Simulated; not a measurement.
**Single-point calculation, with input and output: TaN**

The run: single-point calculation of TaN (P-6m2, 2 atoms in the cell). Method and program: DFT, PBE with spin-orbit coupling, plane waves, PAW.

The structure derives from an entry of the Crystallography Open Database. The geometry comes from this level: r2SCAN. Figures and captions count atoms from 1; the log counts them from 0 in places.

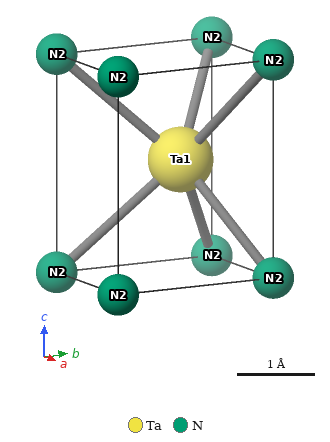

**Figure 1.** The structure as given in the input (ball-and-stick view of the cell of the calculation, seen slightly off an axis; atoms are numbered from 1 in the order of the input). Near neighbours in the crystal (not all of them lie inside the picture): Ta has 6 N at 2.23 Å and 8 Ta at 2.88 to 2.94 Å; N has 6 Ta at 2.23 Å.

**Input**
```yaml
crystal:
  lattice:
    - [2.935998531, 0.0, 0.0]
    - [-1.4679992655, 2.5426493133, 0.0]
    - [0.0, 0.0, 2.8847543877]
  atoms:
    - { symbol: Ta, position: [0.3333333333, 0.6666666667, 0.5] }
    - { symbol: "N", position: [0.0, 0.0, 0.0] }
kpoints:
  mp_grid: { grid: [12, 12, 8] }
  band_path:
    path:
      - [0.0, 0.0, 0.0]
      - [0.5, 0.0, 0.0]
      - [0.3333333333, 0.3333333333, 0.0]
      - [0.0, 0.0, 0.5]
      - [0.5, 0.0, 0.5]
      - [0.3333333333, 0.3333333333, 0.5]
      - [0.0, 0.0, 0.3]
    npoints: 1
hamiltonian:
  xc: pbe
scf:
  occupations: { method: fermi_dirac, width: 0.02 }
  n_extra_bands: 8
magnetization:
  noncollinear: true
  spin_orbit: true
output:
  forces: true
  stress: true
  eigenvalues: true
  write_density: true
  write_potential: true
  elf: true
  volumetric_format: npy
```

Run on 1 thread of AMD EPYC 7571, 128 GiB of memory available, shared host.

Launch command:
```bash
dft run input.yaml --threads 1 --pin off --max-ram 2304MiB --backend cpu --events-out ev --progress --plain --runs-dir out
```

**Output**
```
scf.n_extra_bands = 8 over 18 filled bands (N_el = 18.0): the run solves 26 bands
Engine: dft, x86_64-unknown-linux-gnu
Pseudopotentials: kind: paw_fr
Pseudopotential: Ta, paw_fr, valence charge 13, recommended cutoff 420 eV (normal), Ta.paw#standard-fr
Pseudopotential: N, paw_fr, valence charge 5, recommended cutoff 420 eV (normal), N.paw#standard-fr
Functional definition: PBE
  parameter kappa = 0.804
  parameter beta = 0.06672455060314922
  exchange = pbe_x(kappa = kappa, mu = beta*pi^2/3)
  correlation = pbe_c(beta = beta)
non-collinear run that drives no moment, with spin-orbit: no starting moment large enough to seed its density (crystal.atoms[].spin), no starting occupations that ask for one, no magnetisation constraint and no magnetic field, so the semilocal B_xc is pinned to zero
Crystal: 2 atoms, lattice volume = 21.535 Å³
Basis set: ecut = 420 eV, 405 PW (Γ), exchange–correlation on 40×40×40 points (8 copies of the dense FFT grid, shifted against one another)
Bands: 26, of which v1, the nominal top of the filled ones, is band 18 counted from 1 (17 counted from 0)
Symmetry: 12 space group operations + 12 with time reversal
Magnetic group: BNS 187.210 (UNI 1440), of the structure as read, at distance tolerance 2.8e-5 Å
k-points: 95 of 1152 (time reversal used)
Projection manifold: j_resolved (fully-relativistic pseudo-atomic orbitals)
Non-local potential: Ta, projectors of the file, l = 0: 3, l = 1: 4, l = 2: 4, l = 3: 2
Non-local potential: N, projectors of the file, l = 0: 2, l = 1: 4, l = 2: 2
PAW form: soft (Blöchl's): semilocal exchange-correlation on the pseudo side does not see the compensation charge
PAW one-centre angular grid: Ta, 590 points (default); XC on 64 Gauss nodes
PAW one-centre angular grid: N, 110 points (default); XC on 64 Gauss nodes
Initial density: superposition of atomic densities (chi_scale 0.1, normalization cell, long waves kept (reshape's long-wave potential 0.00 eV rms))
Initial wavefunctions: pseudopotential atomic-orbital guess
Functional: x = pbe(κ = 0.804, μ = 0.2195149727645171), c = pbe(β = 0.06672455060314922)
SCF iter   1: F=—  HF=-10341.071318 eV  |F-HF|=—  |Δ(HF+E_count)|=         —  Δρ=5.08e-2  dr2=3.51e-1  dr2_m=0.00e0 (ungated)  ethr=3.10e-3  |M|=0.00e0 ∫|m|=0.00e0 μB  |m|>n=0.0e0 m-floor=0.0e0 τ_xc=0.0e0  β_m=0.30  ⟨swp⟩=6.2  Hψ=12701  notcnv=0
preconditioner: auto → none  [metal: Δε(μ)=0.052 eV  Ē_g=11.234 eV  σ=0.020 eV  W_gap=0.45  n_scr=8 (ndim 8)  ℏωp=25.3 eV  f_vac=0.000  D(μ)=0.06/eV (n_scr^D=0)  sad-step TF]
SCF iter   2: F=—  HF=-10341.065370 eV  |F-HF|=—  |Δ(HF+E_count)|=   5.95e-3  Δρ=3.82e-2  dr2=1.75e-1  dr2_m=0.00e0 (ungated)  ethr=1.95e-3  |M|=0.00e0 ∫|m|=0.00e0 μB  |m|>n=0.0e0 m-floor=0.0e0 τ_xc=0.0e0  β_m=0.63  ⟨swp⟩=1.0  Hψ=3231  notcnv=0  defer=77
SCF iter   3: F=—  HF=-10341.098993 eV  |F-HF|=—  |Δ(HF+E_count)|=   3.36e-2  Δρ=1.88e-2  dr2=8.82e-2  dr2_m=0.00e0 (ungated)  ethr=9.72e-4  |M|=0.00e0 ∫|m|=0.00e0 μB  |m|>n=0.0e0 m-floor=0.0e0 τ_xc=0.0e0  β_m=0.52  ⟨swp⟩=2.4  Hψ=3360  notcnv=0  defer=241
SCF iter   4: F=—  HF=-10341.079420 eV  |F-HF|=—  |Δ(HF+E_count)|=   1.96e-2  Δρ=2.48e-3  dr2=6.27e-4  dr2_m=0.00e0 (ungated)  ethr=4.90e-4  |M|=0.00e0 ∫|m|=0.00e0 μB  |m|>n=0.0e0 m-floor=0.0e0 τ_xc=0.0e0  β_m=0.71  ⟨swp⟩=2.2  Hψ=3812  notcnv=0  defer=276
SCF iter   5: F=—  HF=-10341.079655 eV  |F-HF|=—  |Δ(HF+E_count)|=   2.35e-4  Δρ=4.33e-4  dr2=3.10e-5  dr2_m=0.00e0 (ungated)  ethr=3.48e-6  |M|=0.00e0 ∫|m|=0.00e0 μB  |m|>n=0.0e0 m-floor=0.0e0 τ_xc=0.0e0  β_m=0.70  ⟨swp⟩=2.0  Hψ=3737  notcnv=0  defer=272
SCF iter   6: F=—  HF=-10341.079654 eV  |F-HF|=—  |Δ(HF+E_count)|=   1.53e-6  Δρ=5.09e-5  dr2=1.84e-7  dr2_m=0.00e0 (ungated)  ethr=1.72e-7  |M|=0.00e0 ∫|m|=0.00e0 μB  |m|>n=0.0e0 m-floor=0.0e0 τ_xc=0.0e0  β_m=0.72  ⟨swp⟩=2.0  Hψ=3095  notcnv=0  defer=272
SCF iter   7: F=-10341.079654 eV  HF=-10341.079654 eV  |F-HF|=4.01e-9  |Δ(HF+E_count)|=   1.82e-7  Δρ=1.06e-5  dr2=5.48e-9  dr2_m=0.00e0 (ungated)  ethr=5.56e-10  |M|=0.00e0 ∫|m|=0.00e0 μB  |m|>n=0.0e0 m-floor=0.0e0 τ_xc=0.0e0  ⟨swp⟩=13.1  Hψ=16905  notcnv=0
SCF 1 converged in 7 iterations: F = -10341.079654 eV  dr2 = 5.48e-9
  greatest PAW one-centre occupation: 0.999 electrons in one spin orbital (limit 2), on the Ta atom at site 0 (counted from 0), in its partial waves of l = 0
NSCF: frozen V_eff on 7 k-points
SCF converged after 7 iterations
Magnetization: |M| = 0.0000 μB,  M = (+0.0000, +0.0000, +0.0000) μB
Absolute magnetization: 0.0000 μB (∫|m|)
  site 0: m = (+0.0000, +0.0000, +0.0000) μB, |m| = 0.0000 μB  (R = 0.92 Å)
  site 1: m = (+0.0000, +0.0000, +0.0000) μB, |m| = 0.0000 μB  (R = 0.92 Å)
Free energy (F): -10341.079654 eV
Harris-Foulkes:  -10341.079654 eV  (|F-HF|=4.01e-9)
Internal energy: -10341.079554 eV  (E = F + TS)
E sigma→0 (E₀):  -10341.079604 eV
Entropy (-TS):   -0.000100 eV (-0.050 meV/atom)
Fermi energy:    20.456728 eV
--- Per-component energies (eV) ---
  E_band       = -54.323702
  E_kinetic    = 499.704929
  E_local      = -602.632046  (includes V_loc(G=0)·N_el)
  E_nonlocal   = 56.435969
  E_hartree    = 203.435326
  E_xc         = -279.803476
  E_vxc        = -282.385229  (∫ρ·V_xc dr)
  E_paw        = -8543.719335  (= ΣΔE_a)
  E_vpaw       = -132.317905  (= ΣTr[D̂ρ^β])
  E_aug_tail   = 0.000197  (compensation charges beyond the density's cutoff)
  E_ewald      = -1674.501117
  E_smearing   = -0.000100  (= −TS)
  E_closure    = 0.000000  (closes the sum)
  Σ components = -10341.079654   (vs F -10341.079654, Δ=0.00e0)
--- Forces (eV/Å), atoms counted from 1 ---
  atom   1  Ta     0.00000000     0.00000000     0.00000000
  atom   2  N      0.00000000     0.00000000     0.00000000
  max |Σ_I F_I| component: 8.33e-16 eV/Å
--- Stress (GPa, compression-positive) ---
        4.450065       0.000000       0.000000
       -0.000000       4.450065       0.000000
        0.000000       0.000000       4.745141
  P = ⅓ Tr σ = 4.5484 GPa (45.484 kbar)
--- Band table (eV; the first three rows and the last of 95) ---
  k-point 0: bands = ["-48.0405", "-48.0405", "-20.7112", "-20.7112", "-11.9719", "-11.9719", "-11.7712", "-11.7712", "2.4945", "2.4945", "15.6370", "15.6370", "15.7439", "15.7439", "16.0541", "16.0541", "17.2986", "17.2986", "22.4749", "22.4749", "23.6076", "23.6076", "23.9983", "23.9983", "24.1350", "24.1350"]
  k-point 1: bands = ["-48.0330", "-48.0330", "-20.7355", "-20.7355", "-12.0895", "-12.0895", "-11.7566", "-11.7566", "2.8136", "2.8136", "15.0026", "15.0026", "15.7381", "15.7982", "15.8681", "15.8681", "18.1827", "18.1827", "22.1639", "22.4952", "22.4952", "22.6516", "23.0148", "23.0148", "24.9247", "25.0997"]
  k-point 2: bands = ["-48.0151", "-48.0151", "-20.7956", "-20.7956", "-12.3555", "-12.3555", "-11.7212", "-11.7212", "3.6407", "3.6407", "13.2482", "13.2482", "16.0381", "16.1500", "16.1500", "16.1553", "19.8844", "19.8844", "20.7450", "21.2010", "21.2010", "21.2215", "24.2555", "24.2555", "24.7654", "24.9221"]
  k-point 94: bands = ["-47.9046", "-47.9046", "-21.0896", "-21.0689", "-12.7254", "-12.6938", "-12.5323", "-12.4385", "4.5055", "4.5200", "12.0126", "12.0687", "13.3984", "13.9106", "16.2759", "16.3774", "19.8370", "19.9143", "24.4210", "24.9192", "25.2926", "25.5185", "26.6433", "27.3057", "27.7682", "27.9813"]
```

**File rho_z.tsv**
```
# z_ang	rho[e/angstrom^3]	m_x[e/angstrom^3]	m_y[e/angstrom^3]	m_z[e/angstrom^3]	m_norm[e/angstrom^3]
# format = dft-planar-average/11
# lattice	2.935998531	0.000000000	0.000000000
# lattice	-1.467999265	2.542649313	0.000000000
# lattice	0.000000000	0.000000000	2.884754388
# sites	2
# site	73	0.000000000	1.695099542	1.442377194
# site	7	0.000000000	-0.000000000	0.000000000
0.000000	7.756014e-1	0.000000e0	0.000000e0	0.000000e0	0.000000e0
0.144238	7.518969e-1	0.000000e0	0.000000e0	0.000000e0	0.000000e0
0.288475	6.822944e-1	0.000000e0	0.000000e0	0.000000e0	0.000000e0
0.432713	5.912124e-1	0.000000e0	0.000000e0	0.000000e0	0.000000e0
0.576951	5.443580e-1	0.000000e0	0.000000e0	0.000000e0	0.000000e0
0.721189	6.002151e-1	0.000000e0	0.000000e0	0.000000e0	0.000000e0
0.865426	7.600661e-1	0.000000e0	0.000000e0	0.000000e0	0.000000e0
1.009664	9.711479e-1	0.000000e0	0.000000e0	0.000000e0	0.000000e0
1.153902	1.155891e0	0.000000e0	0.000000e0	0.000000e0	0.000000e0
1.298139	1.264711e0	0.000000e0	0.000000e0	0.000000e0	0.000000e0
1.442377	1.297545e0	0.000000e0	0.000000e0	0.000000e0	0.000000e0
1.586615	1.264711e0	0.000000e0	0.000000e0	0.000000e0	0.000000e0
1.730853	1.155891e0	0.000000e0	0.000000e0	0.000000e0	0.000000e0
1.875090	9.711479e-1	0.000000e0	0.000000e0	0.000000e0	0.000000e0
2.019328	7.600661e-1	0.000000e0	0.000000e0	0.000000e0	0.000000e0
2.163566	6.002151e-1	0.000000e0	0.000000e0	0.000000e0	0.000000e0
2.307804	5.443580e-1	0.000000e0	0.000000e0	0.000000e0	0.000000e0
2.452041	5.912124e-1	0.000000e0	0.000000e0	0.000000e0	0.000000e0
2.596279	6.822944e-1	0.000000e0	0.000000e0	0.000000e0	0.000000e0
2.740517	7.518969e-1	0.000000e0	0.000000e0	0.000000e0	0.000000e0
```

**File v_z.tsv**
```
# z_ang	v_es[eV]	v_tot[eV]	b_x[eV]	b_y[eV]	b_z[eV]
# format = dft-planar-average/11
# xc	pbe
# density_cutoff_ev	1680
# datasets	Ta=:simpson_from_first_knot:soft	N=:simpson_from_first_knot:soft
# lattice	2.935998531	0.000000000	0.000000000
# lattice	-1.467999265	2.542649313	0.000000000
# lattice	0.000000000	0.000000000	2.884754388
# sites	2
# site	73	0.000000000	1.695099542	1.442377194
# site	7	0.000000000	-0.000000000	0.000000000
0.000000	1.060786e1	-2.146488e0	0.000000e0	0.000000e0	0.000000e0
0.144238	1.101039e1	-1.688624e0	0.000000e0	0.000000e0	0.000000e0
0.288475	1.200950e1	-5.014355e-1	0.000000e0	0.000000e0	0.000000e0
0.432713	1.286482e1	5.591293e-1	0.000000e0	0.000000e0	0.000000e0
0.576951	1.276672e1	4.816886e-1	0.000000e0	0.000000e0	0.000000e0
0.721189	1.122995e1	-1.384834e0	0.000000e0	0.000000e0	0.000000e0
0.865426	8.340139e0	-4.987389e0	0.000000e0	0.000000e0	0.000000e0
1.009664	4.953832e0	-9.255124e0	0.000000e0	0.000000e0	0.000000e0
1.153902	1.813910e0	-1.317558e1	0.000000e0	0.000000e0	0.000000e0
1.298139	-4.205045e-1	-1.592268e1	0.000000e0	0.000000e0	0.000000e0
1.442377	-1.224802e0	-1.690569e1	0.000000e0	0.000000e0	0.000000e0
1.586615	-4.205045e-1	-1.592268e1	0.000000e0	0.000000e0	0.000000e0
1.730853	1.813910e0	-1.317558e1	0.000000e0	0.000000e0	0.000000e0
1.875090	4.953832e0	-9.255124e0	0.000000e0	0.000000e0	0.000000e0
2.019328	8.340139e0	-4.987389e0	0.000000e0	0.000000e0	0.000000e0
2.163566	1.122995e1	-1.384834e0	0.000000e0	0.000000e0	0.000000e0
2.307804	1.276672e1	4.816886e-1	0.000000e0	0.000000e0	0.000000e0
2.452041	1.286482e1	5.591293e-1	0.000000e0	0.000000e0	0.000000e0
2.596279	1.200950e1	-5.014355e-1	0.000000e0	0.000000e0	0.000000e0
2.740517	1.101039e1	-1.688624e0	0.000000e0	0.000000e0	0.000000e0
```

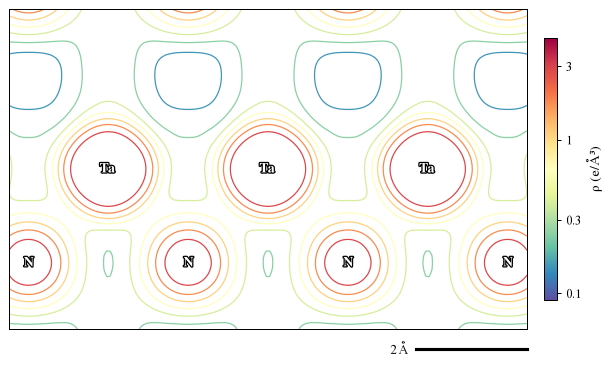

**Figure 2.** Valence pseudo-density on the (110) plane of the conventional cell. Atoms in the plane: Ta and N. Ta–N (2.23 Å): the density is about 0.54 e/Å³ at the midpoint. Ta–Ta (2.88 Å): the density is about 0.29 e/Å³ at the midpoint. Away from the nuclei the density in this plane falls to 0.09 e/Å³ at its lowest. In a PAW calculation such maps are meaningful between the atoms, not at the nuclei.

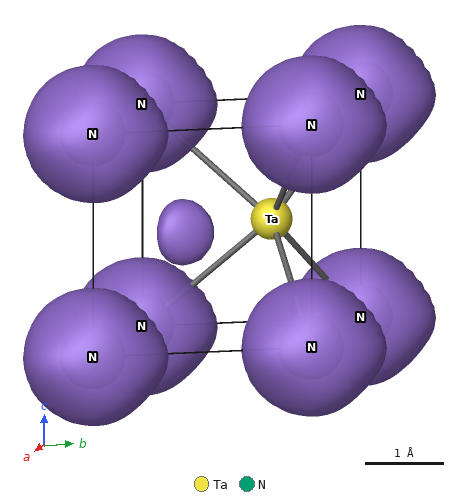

**Figure 3.** Isosurface of the electron localisation function at 0.65 (purple), seen slightly off an axis. Core shells and regions of very low density are left out. Sticks mark near contacts. The outline is the cell set on symmetry axes. Profiles from the grid: Ta–N (2.23 Å): the ELF is about 0.20 at the midpoint. Ta–Ta (2.88 Å): the ELF is about 0.25 at the midpoint.

**Key numbers**

```tsv
quantity	value
outcome	converged
space group (tolerance 0.01 Å)	P-6m2 (187)
electrons treated	18
free energy	−10341.0797 eV
Fermi energy	20.457 eV
band gap	none (metallic)
net moment of the cell	0.00 μB
integrated absolute moment	0.00 μB
pressure	4.55 GPa
largest force (length of the vector)	under 0.001 eV/Å
wall time	54 s
peak memory	0.46 GiB
```
